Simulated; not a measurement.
# TaSe2(001) (R-3m bulk, 6 atomic planes (those closer than 0.6 Å count as one), 9 Å, Se-terminated): simulated STM

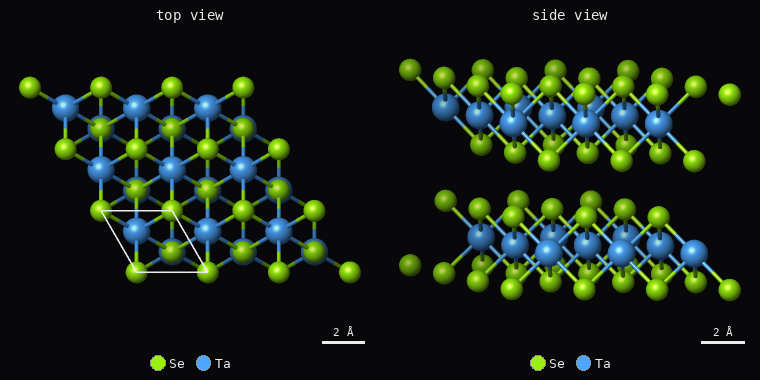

The relaxed structure from above and from the side.

Method: DFT PBEsol+D3(BJ), scalar-relativistic, plane waves, PAW. Cutoff 420 eV, 21 × 21 k-points, Gaussian smearing 0.05 eV, dipole correction. The slab is a cut without reconstruction beyond its cell, at the source's lattice constants, with its lower half held fixed and the rest relaxed. No spin polarisation. Spin–orbit coupling is left out; with Ta it can shift levels and gaps. The run couldn't confirm all of its levels under its output density. The run warns that the functional's potential is rough in the thin density of the vacuum, where the tip is; weak contrasts and barriers may feel it.

The STM signal is simulated in the Tersoff–Hamann approximation. Bias windows are sharp sums over the levels of the k mesh.

The calculation's input:

```yaml
crystal:
  lattice:
    - [3.4370003, 0.0, 0.0]
    - [-1.71850015, 2.97652957, 0.0]
    - [0.0, 0.0, 29.6049951408]
  atoms:
    - { symbol: Se, position: [0.0, 0.0, 0.3377808357] }
    - { symbol: Ta, position: [0.6666666665, 0.3333333335, 0.3918538967] }
    - { symbol: Se, position: [0.3333333335, 0.666666667, 0.4459269483] }
    - { symbol: Se, position: [0.6666666665, 0.3333333335, 0.5407982691] }
    - { symbol: Ta, position: [0.3333333335, 0.666666667, 0.5964295264] }
    - { symbol: Se, position: [0.0, 0.0, 0.6522576219] }
basis:
  ecutwfc: 420.0
  fft_grid_basis: typed
kpoints:
  mp_grid: { grid: [21, 21, 1] }
hamiltonian:
  xc: pbesol
  dispersion: d3bj
scf:
  occupations: { method: gaussian, width: 0.05 }
output:
  forces: true
  eigenvalues: true
  band_densities:
    - { e_range: [-2.0, -1.0] }
    - { e_range: [-1.0, -0.5] }
    - { e_range: [-0.5, -0.25] }
    - { e_range: [-0.25, 0.0] }
    - { e_range: [0.0, 0.25] }
    - { e_range: [0.25, 0.5] }
    - { e_range: [0.5, 1.0] }
    - { e_range: [1.0, 1.5] }
  band_residual_tolerance: 1.0e-05
  write_potential: true
  elf: true
  write_density: true
  volumetric_format: npy
efield:
  axis: 3
  dipole_correction: true
  ramp_width: 0.04
checkpoint:
  read: start.run
  write: ck
  compress: false
  write_wavefunctions: false
  write_every: 100000
```

Run with:

```sh
dft run input.yaml --threads 1 --pin off --max-ram 2211MiB --backend cpu --events-out ev --progress --plain --runs-dir out
```

Cost without the relaxation before it: 45 s on 1 thread of Intel(R) Xeon(R) 6975P-C (Granite Rapids), on a shared host, peak memory 0.83 GiB.

Part 1: One image

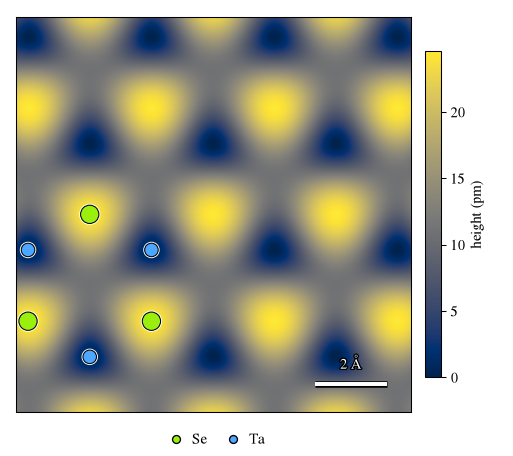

Constant-current image at a set point of 2.3 × 10⁻⁴ e/Å³ of this surface, sample bias +1.50 V. The atoms seen from above are drawn over one corner (deeper ones smaller).

Q: Which atoms or sites appear bright, which dark, and how strong is the contrast?

A: The brightest spots lie over the top Se atoms; the darkest points are over the sites above the Ta atoms 1.7 Å below the top plane. The corrugation is 25 pm at a mean tip height of 3.0 Å.

Part 2: Approach curves

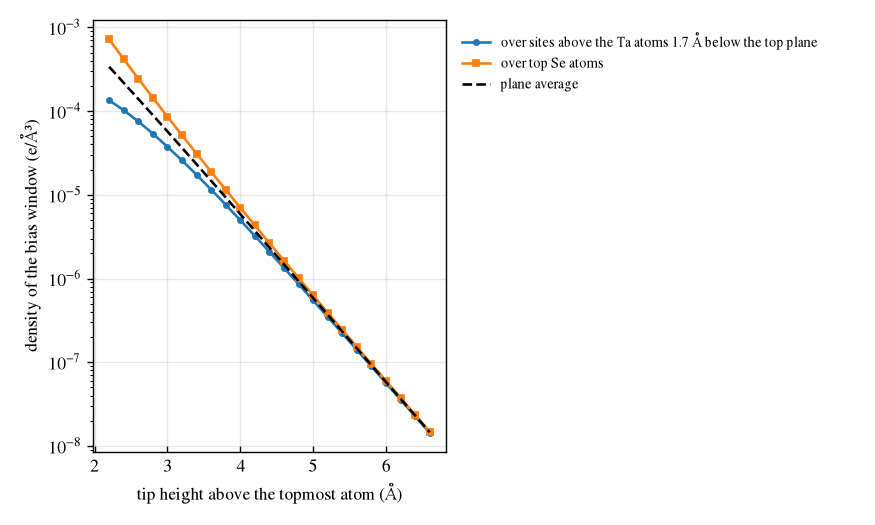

Approach curves over this surface at a sample bias of +0.50 V.

Q: How fast does the current decay, and what apparent barrier height does that imply?

A: Near 4 Å the plane average falls as exp(−2.29 z/Å), a factor of 9.9 per ångström, which gives an apparent barrier of 5.0 eV (0.952 eV Å² times the slope squared). The vacuum level lies 4.74 eV above zero bias. The upper edge of the window lies 4.24 eV under it. The apparent barrier is above 4.24 eV. At 4 Å the 0.25 eV of states nearest the upper edge carry 19 % of the density. The value exceeds even the 4.74 eV between the vacuum level and the deepest states of the window, so their depth alone doesn't explain it. States away from the zone centre decay faster, since their momentum along the surface adds to the barrier, and that may account for the rest.

Part 3: States by depth

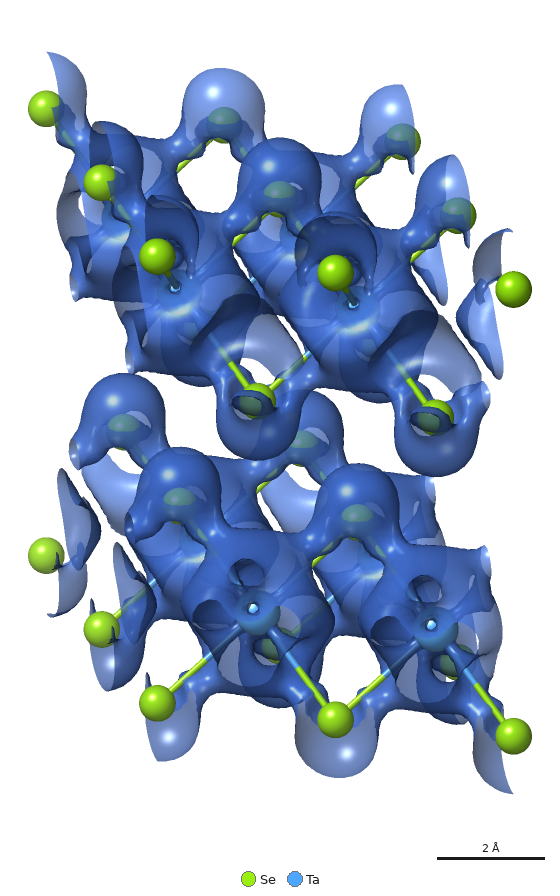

Density of all states between −0.25 and 0.00 eV (zero: the Fermi level) of this surface: blue isosurface at 6.6 × 10⁻³ e/Å³, seen from the side, tilted.

The picture shows the smooth PAW orbitals' density alone; the shares below count all of it.

Q: Where in the slab do these states sit?

A: The window holds 0.72 states per cell. Shares by plane (space cut midway between planes), top to bottom: Se 13 %, Ta 25 %, Se 12 %, Se 13 %, Ta 24 %, Se 12 %; the outer planes' shares include the vacuum, and density in a gap between layers is shared out between the planes on either side.
